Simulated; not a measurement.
## Angle-resolved view of monolayer Bi2Te3, strain -2 %

Aim: the bands that angle-resolved photoemission would see on monolayer Bi2Te3, strain -2 %, and the vacuum level. Spin–orbit coupling is left out of the bands unless a step names it.

Main program and level: unnamed code; DFT, PBEsol, plane-wave PAW, scalar-relativistic; PAW set soft_1.

## (1) Set-up

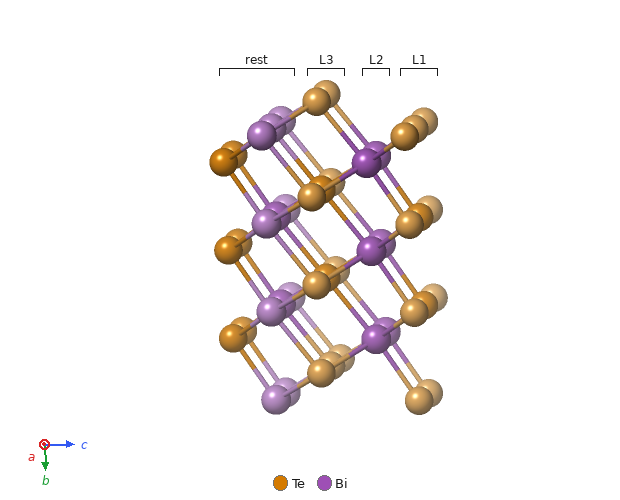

The cell as given, from the side, with the c axis across the page (tellurium orange, bismuth purple). 1×2×1 cells are drawn. Some periodic images of atoms are drawn too.

The cell holds 5 atoms: 3 Te and 2 Bi. Cell: a = 4.298 Å, b = 4.298 Å, c = 22.553 Å, α = 90.0°, β = 90.0°, γ = 120.0°. It derives from Bi2Te3. How the cell was made: sheets cut from a layered crystal; 1 sheet; biaxial strain (%): -2. Regions: L1, 1 atom (1 Te); L2, 1 atom (1 Bi); L3, 1 atom (1 Te); rest, 2 atoms (1 Bi and 1 Te). Vacuum lies along c.

## (2) Relaxation

Levels and vacuum steps follow bond lengths, so the atoms are relaxed first. A dispersion term is on.

Input file input.yaml:

```yaml
crystal:
  lattice:
    - [4.29828, 0.0, 0.0]
    - [-2.14914, 3.7224196726, 0.0]
    - [0.0, 0.0, 22.5530903334]
  atoms:
    - { symbol: Te, position: [0.333333333, 0.666666667, 0.667451339] }
    - { symbol: Bi, position: [0.0, 0.0, 0.590148769] }
    - { symbol: Te, position: [0.666666667, 0.333333333, 0.5] }
    - { symbol: Bi, position: [0.333333333, 0.666666667, 0.409851231] }
    - { symbol: Te, position: [0.0, 0.0, 0.332548661] }
kpoints:
  mp_grid: { grid: [6, 6, 1] }
scf:
  occupations: { method: fermi_dirac, width: 0.02 }
  n_extra_bands: 8
hamiltonian:
  xc: pbesol
  pseudopotentials: { kind: paw, paw: { folder: soft_1 }, xc_functional: pbe }
  dispersion: d3bj
output:
  forces: true
  write_potential: true
  volumetric_format: []
relax:
  f_tol: 0.03
  max_steps: 45
```

Started as:

```bash
> dft run input.yaml --threads 4 --pin off --max-ram 11264MiB --backend cpu --events-out ev --progress --plain --runs-dir out
```

Numbers of over 12 decimals in the logs are rounded to 6 here.

Output:

```text
scf.n_extra_bands = 8 over 39 filled bands (N_el = 78.0): the run solves 47 bands
Engine: dft, x86_64-unknown-linux-gnu
Pseudopotentials: kind: paw
Pseudopotential: Te, paw, valence charge 16, recommended cutoff 420 eV (normal), soft_1/Te.paw
Pseudopotential: Bi, paw, valence charge 15, recommended cutoff 420 eV (normal), soft_1/Bi.paw
Functional definition: PBEsol
  exchange = pbesol_x
  correlation = pbesol_c
Crystal: 5 atoms, lattice volume = 360.849 Å³
Basis set: ecut = 420 eV, 6993 PW (Γ), exchange–correlation on 60×60×320 points (8 copies of the dense FFT grid, shifted against one another)
Bands: 47, of which v1, the nominal top of the filled ones, is band 39 counted from 1 (38 counted from 0)
Symmetry: 12 space group operations
Space group: P-3m1 (ITA 164), of the structure as read, at distance tolerance 7.1e-5 Å
k-points: 7 of 36
Non-local potential: Te, projectors of the file, l = 0: 2, l = 1: 2, l = 2: 2, l = 3: 1
Non-local potential: Bi, projectors of the file, l = 0: 2, l = 1: 2, l = 2: 2, l = 3: 1
PAW form: soft (Blöchl's): semilocal exchange-correlation on the pseudo side does not see the compensation charge
PAW frozen core: Te, regenerated for the run's functional, and the local potential with it (the file was generated under x = pbe(κ = 0.804, μ = 0.219515), c = pbe(β = 0.066725))
PAW frozen core: Bi, regenerated for the run's functional, and the local potential with it (the file was generated under x = pbe(κ = 0.804, μ = 0.219515), c = pbe(β = 0.066725))
PAW one-centre angular grid: Te, 590 points (default); XC on 64 Gauss nodes
PAW one-centre angular grid: Bi, 590 points (default); XC on 64 Gauss nodes
Initial density: superposition of atomic densities (neutral atoms: chi_scale 0, normalization atom)
Initial wavefunctions: pseudopotential atomic-orbital guess
Functional: x = pbesol(κ = 0.804, μ = 0.123457), c = pbesol(β = 0.046)
iter 1 solved again at ethr=1.72e-3 eV; its pass at ethr=3.10e-3 eV (dr2=1.34e0 eV) is discarded
SCF iter   1: F=—  HF=-45196.681134 eV  |F-HF|=—  |Δ(HF+E_count)|=         —  Δρ=1.26e-2  dr2=1.31e0  ethr=1.72e-3  ⟨swp⟩=1.3  Hψ=2025  notcnv=0
preconditioner: auto → Resta (q_TF=auto, 2.114 Å⁻¹)  ε∞=2.5  [insulator: Δε(μ)=1.319 eV  Ē_g=8.519 eV  σ=0.020 eV  W_gap=1.00  n_scr=68 (ndim 8)  ℏωp=10.3 eV  f_vac=0.514  D(μ)=0.00/eV (n_scr^D=0)  ε∞_Penn≈2.5  vacuum switching on, ρ_ref=5.3e-3 e/Å³]
SCF iter   2: F=—  HF=-45196.437389 eV  |F-HF|=—  |Δ(HF+E_count)|=   2.44e-1  Δρ=5.80e-3  dr2=5.34e-1  ethr=1.68e-3  ⟨swp⟩=3.6  Hψ=544  notcnv=0  defer=1
SCF iter   3: F=—  HF=-45196.419877 eV  |F-HF|=—  |Δ(HF+E_count)|=   1.75e-2  Δρ=4.30e-3  dr2=4.12e-1  ethr=6.85e-4  ⟨swp⟩=3.1  Hψ=479  notcnv=0  defer=11
SCF iter   4: F=—  HF=-45196.377136 eV  |F-HF|=—  |Δ(HF+E_count)|=   4.27e-2  Δρ=1.60e-3  dr2=8.14e-3  ethr=5.28e-4  ⟨swp⟩=3.0  Hψ=413  notcnv=0  defer=11
SCF iter   5: F=—  HF=-45196.377571 eV  |F-HF|=—  |Δ(HF+E_count)|=   4.36e-4  Δρ=3.32e-4  dr2=7.07e-4  ethr=1.04e-5  ⟨swp⟩=3.0  Hψ=630  notcnv=0  defer=11
SCF iter   6: F=—  HF=-45196.377632 eV  |F-HF|=—  |Δ(HF+E_count)|=   6.04e-5  Δρ=8.23e-5  dr2=5.46e-5  ethr=9.07e-7  ⟨swp⟩=2.7  Hψ=497  notcnv=0  defer=11
SCF iter   7: F=-45196.377650 eV  HF=-45196.377647 eV  |F-HF|=2.59e-6  |Δ(HF+E_count)|=   1.55e-5  Δρ=2.23e-5  dr2=3.55e-6  ethr=2.88e-8  ⟨swp⟩=12.0  Hψ=2963  notcnv=0
SCF 1 converged in 7 iterations: F = -45196.377650 eV  dr2 = 3.55e-6
  greatest PAW one-centre occupation: 0.998 electrons in one spin orbital (limit 2), on the Te atom at site 4 (counted from 0), in its partial waves of l = 2
relax step   1: F+E_penalty+E_count = -45196.37764980 eV  Δ(F+E_penalty+E_count) = +0.000e0 eV  max|allowed force component| = 9.165e-2 eV/Å  Δτ_max = 0.0000 Å  (7 SCF iters, dr2 threshold 2.25e-5 eV, accepted)
Initial density: handed on by an earlier stage of this run
Initial wavefunctions: those handed on with the density
iter 1 solved again at ethr=9.93e-6 eV; its pass at ethr=3.10e-3 eV (dr2=7.74e-3 eV) is discarded
SCF iter   1: F=—  HF=-45196.376308 eV  |F-HF|=—  |Δ(HF+E_count)|=         —  Δρ=1.41e-3  dr2=7.76e-3  ethr=9.93e-6  ⟨swp⟩=2.0  Hψ=1202  notcnv=0  defer=13
preconditioner: auto → Resta (q_TF=auto, 2.114 Å⁻¹)  ε∞=2.5  [insulator: Δε(μ)=1.018 eV  Ē_g=8.511 eV  σ=0.020 eV  W_gap=1.00  n_scr=68 (ndim 8)  ℏωp=10.3 eV  f_vac=0.526  D(μ)=0.00/eV (n_scr^D=0)  ε∞_Penn≈2.5  vacuum switching on, ρ_ref=5.3e-3 e/Å³]
SCF iter   2: F=—  HF=-45196.375548 eV  |F-HF|=—  |Δ(HF+E_count)|=   7.60e-4  Δρ=8.63e-4  dr2=3.97e-3  ethr=9.93e-6  ⟨swp⟩=2.7  Hψ=424  notcnv=0  defer=13
SCF iter   3: F=—  HF=-45196.375733 eV  |F-HF|=—  |Δ(HF+E_count)|=   1.85e-4  Δρ=4.10e-4  dr2=4.62e-3  ethr=5.08e-6  ⟨swp⟩=2.6  Hψ=421  notcnv=0  defer=13
SCF iter   4: F=—  HF=-45196.375298 eV  |F-HF|=—  |Δ(HF+E_count)|=   4.35e-4  Δρ=1.29e-4  dr2=4.79e-5  ethr=5.08e-6  ⟨swp⟩=1.7  Hψ=344  notcnv=0  defer=13
SCF iter   5: F=—  HF=-45196.375102 eV  |F-HF|=—  |Δ(HF+E_count)|=   1.96e-4  Δρ=2.74e-5  dr2=2.63e-6  ethr=6.15e-8  ⟨swp⟩=2.0  Hψ=468  notcnv=0  defer=13
SCF iter   6: F=—  HF=-45196.375103 eV  |F-HF|=—  |Δ(HF+E_count)|=   9.44e-7  Δρ=4.15e-6  dr2=2.32e-7  ethr=3.37e-9  ⟨swp⟩=2.0  Hψ=435  notcnv=0  defer=13
SCF iter   7: F=-45196.375103 eV  HF=-45196.375103 eV  |F-HF|=5.16e-9  |Δ(HF+E_count)|=   5.07e-8  Δρ=1.50e-6  dr2=1.80e-8  ethr=1.28e-10  ⟨swp⟩=10.0  Hψ=2207  notcnv=0
SCF 2 converged in 7 iterations: F = -45196.375103 eV  dr2 = 1.80e-8
relax step   2: F+E_penalty+E_count = -45196.37510310 eV  Δ(F+E_penalty+E_count) = +2.547e-3 eV  max|allowed force component| = 1.219e-1 eV/Å  Δτ_max = 0.0791 Å  (7 SCF iters, rejected (line search))
SCF iter   1: F=—  HF=-45196.381411 eV  |F-HF|=—  |Δ(HF+E_count)|=         —  Δρ=8.22e-4  dr2=2.61e-3  ethr=3.37e-5  ⟨swp⟩=6.9  Hψ=948  notcnv=0  defer=13
preconditioner: auto → Resta (q_TF=auto, 2.114 Å⁻¹)  ε∞=2.5  [insulator: Δε(μ)=1.071 eV  Ē_g=8.454 eV  σ=0.020 eV  W_gap=1.00  n_scr=68 (ndim 8)  ℏωp=10.3 eV  f_vac=0.521  D(μ)=0.00/eV (n_scr^D=0)  ε∞_Penn≈2.5  vacuum switching on, ρ_ref=5.2e-3 e/Å³]
SCF iter   2: F=—  HF=-45196.381180 eV  |F-HF|=—  |Δ(HF+E_count)|=   2.31e-4  Δρ=5.04e-4  dr2=1.35e-3  ethr=3.34e-6  ⟨swp⟩=2.4  Hψ=504  notcnv=0  defer=13
SCF iter   3: F=—  HF=-45196.381255 eV  |F-HF|=—  |Δ(HF+E_count)|=   7.53e-5  Δρ=2.42e-4  dr2=1.69e-3  ethr=1.73e-6  ⟨swp⟩=2.0  Hψ=395  notcnv=0  defer=13
SCF iter   4: F=—  HF=-45196.381101 eV  |F-HF|=—  |Δ(HF+E_count)|=   1.54e-4  Δρ=7.49e-5  dr2=1.60e-5  ethr=1.73e-6  ⟨swp⟩=1.7  Hψ=338  notcnv=0  defer=13
SCF iter   5: F=—  HF=-45196.380927 eV  |F-HF|=—  |Δ(HF+E_count)|=   1.74e-4  Δρ=1.73e-5  dr2=1.08e-6  ethr=2.05e-8  ⟨swp⟩=2.0  Hψ=444  notcnv=0  defer=13
SCF iter   6: F=-45196.380927 eV  HF=-45196.380927 eV  |F-HF|=3.12e-8  |Δ(HF+E_count)|=   3.14e-7  Δρ=2.87e-6  dr2=9.61e-8  ethr=1.28e-10  ⟨swp⟩=8.7  Hψ=2509  notcnv=0
SCF 3 converged in 6 iterations: F = -45196.380927 eV  dr2 = 9.61e-8
relax step   3: F+E_penalty+E_count = -45196.38092710 eV  Δ(F+E_penalty+E_count) = -3.277e-3 eV  max|allowed force component| = 2.215e-3 eV/Å  Δτ_max = 0.0332 Å  (6 SCF iters, accepted)
NSCF: frozen V_eff on 7 k-points
the band table was solved once a step of the walk had ended and its energy, with any forces and stress, was formed, with the checks that follow a solve (1877 applications of the Hamiltonian). They found nothing against the state; the energy, forces and stress were not computed again (output.eigenvalues in the input reference)
WARN: The output density's exchange-correlation potential varies sharply where the density is thin. Do not read a vacuum level from v_tot or v_xc, or from such a field of the output density. On a cell that repeats whose density bears no net charge and no dipole along the vacuum's axis use v_es (v_loc + v_h of the components); under efield.dipole_correction with no amplitude use v_es + v_field, which holds any externa [...]
SCF converged after 6 iterations
Free energy (F): -45196.380927 eV
Harris-Foulkes:  -45196.380927 eV  (|F-HF|=3.12e-8)
Internal energy: -45196.380927 eV  (E = F + TS)
E sigma→0 (E₀):  -45196.380927 eV
Fermi energy:    1.705782 eV
--- Per-component energies (eV) ---
  E_band       = -1577.191542
  E_kinetic    = 1024.352230
  E_local      = -50754.619013  (includes V_loc(G=0)·N_el)
  E_nonlocal   = 1027.122738
  E_hartree    = 24735.843280
  E_xc         = -667.114498
  E_vxc        = -569.362144  (∫ρ·V_xc dr)
  E_paw        = -34796.992596  (= ΣΔE_a)
  E_vpaw       = -1776.317900  (= ΣTr[D̂ρ^β])
  E_aug_tail   = 0.000663  (compensation charges beyond the density's cutoff)
  E_ewald      = 14235.441139
  E_disp       = -1.718893  (pairwise vdW)
  E_core_change = 1.304022  (= ΣΔE_core)
  E_smearing   = -0.000000  (= −TS)
  E_closure    = -0.000000  (closes the sum)
  Σ components = -45196.380927   (vs F -45196.380927, Δ=0.00e0)
--- Forces (eV/Å), atoms counted from 1 ---
  atom   1  Te     0.00000000    -0.00000000    -0.00221526
  atom   2  Bi    -0.00000000     0.00000000    -0.00084756
  atom   3  Te     0.00000000     0.00000000     0.00000000
  atom   4  Bi    -0.00000000    -0.00000000     0.00084756
  atom   5  Te     0.00000000     0.00000000     0.00221526
  max |Σ_I F_I| component: 2.78e-17 eV/Å
--- Band table (eV; the first three rows and the last of 7) ---
  k-point 0: bands = [... 35 lower, 0.3442, 0.7436, 0.8732, 0.8732, 2.2230, 2.7846, 2.7846, 3.6407, ... 4 higher]
  k-point 1: bands = [... 35 lower, -0.0223, 0.7765, 0.9161, 1.1527, 2.6925, 3.1565, 3.2585, 4.0506, ... 4 higher]
  k-point 2: bands = [... 35 lower, -0.5162, 0.1361, 0.7046, 0.7227, 2.7618, 3.4409, 3.5527, 4.5215, ... 4 higher]
  k-point 6: bands = [... 35 lower, -1.2432, -0.0876, 0.6957, 0.6957, 3.0678, 3.7983, 3.7983, 5.1334, ... 4 higher]
--- Relaxed structure (3 steps of the walk, 2 accepted, 0 SCFs on fresh bases) ---
  F+E_penalty+E_count = -45196.38092710 eV   max|allowed force component| = 2.215e-3 eV/Å
  atoms:
    - { symbol: Te, position: [0.333333, 0.666667, 0.665981] }
    - { symbol: Bi, position: [-4.317828970557733e-17, -1.7023419709540433e-17, 0.589227] }
    - { symbol: Te, position: [0.666667, 0.333333, 0.5] }
    - { symbol: Bi, position: [0.333333, 0.666667, 0.410773] }
    - { symbol: Te, position: [-4.156945540409309e-17, -1.7023419709540433e-17, 0.334019] }
```

The job ended after 2.2 s (4 threads of AMD EPYC 9B45 (Zen 5), shared host; peak memory 0.82 GiB).

The steps of the relaxation:

```csv
step,energy less that of the first step (eV),largest force component (eV/Å)
1,0.0000,0.0916
2,0.0025,0.1219
3,-0.0033,0.0022
```

Relaxation step 2 was tried and not accepted.

Forces are held to the 12 operations that the run works with; a distortion that breaks them can't arise in this run.

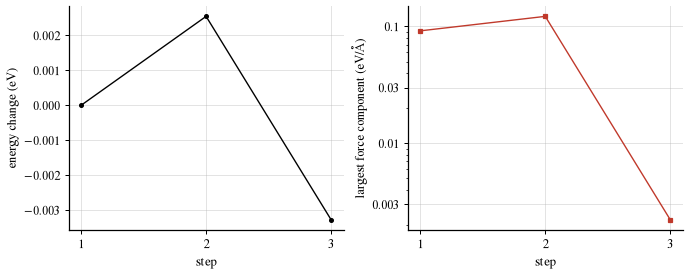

Energy and largest force along the relaxation.

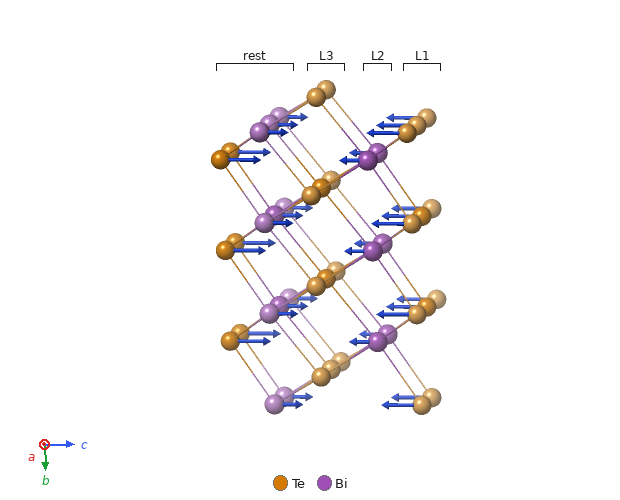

Displacements in the relaxation, exaggerated; the longest in the cell stands for 0.03 Å. 1×2×1 cells are drawn. Some periodic images of atoms are drawn too.

The atoms that moved most (Å):

```csv
atom,dx,dy,dz,length
Te1,0.000,0.000,-0.033,0.033
Te5,0.000,0.000,0.033,0.033
Bi4,0.000,0.000,0.021,0.021
Bi2,0.000,0.000,-0.021,0.021
```

The relaxed structure:

```xyz
5
Lattice="4.2983 0.0000 0.0000 -2.1491 3.7224 0.0000 0.0000 0.0000 22.5531" Properties=species:S:1:pos:R:3
Te    0.0000    2.4816   15.0199
Bi    0.0000    0.0000   13.2889
Te    2.1491    1.2408   11.2765
Bi    0.0000    2.4816    9.2642
Te    0.0000    0.0000    7.5332
```

This step gave:

- free energy: -45196.3809 eV
- Fermi energy: 1.706 eV
- symmetry operations: 12
- gap on the k-mesh: 1.070 eV
- ionisation potential, upper face: 5.403 eV
- upper vacuum level less the lowest empty level (Kohn–Sham affinity): 4.333 eV
- ionisation potential, lower face: 5.403 eV

The relaxation ends 0.7 meV an atom lower, with a largest force component of 0.0022 eV/Å.

[end of part 1 of 2]

[Logs are printed without paths, hosts, clocks, repeated set-up lines and the standing remarks that a program may print on its own settings, such as how far it seeks lower states.]

[Hosts, paths, dates, database ids (printed as entryN), source tags and the programs' standing remarks are cut or masked in the printed files.]

[Maps of the electrostatic potential energy from the program leave out the sawtooth potential of an applied field or a dipole correction, so their vacuum need not be flat; work functions include it.]
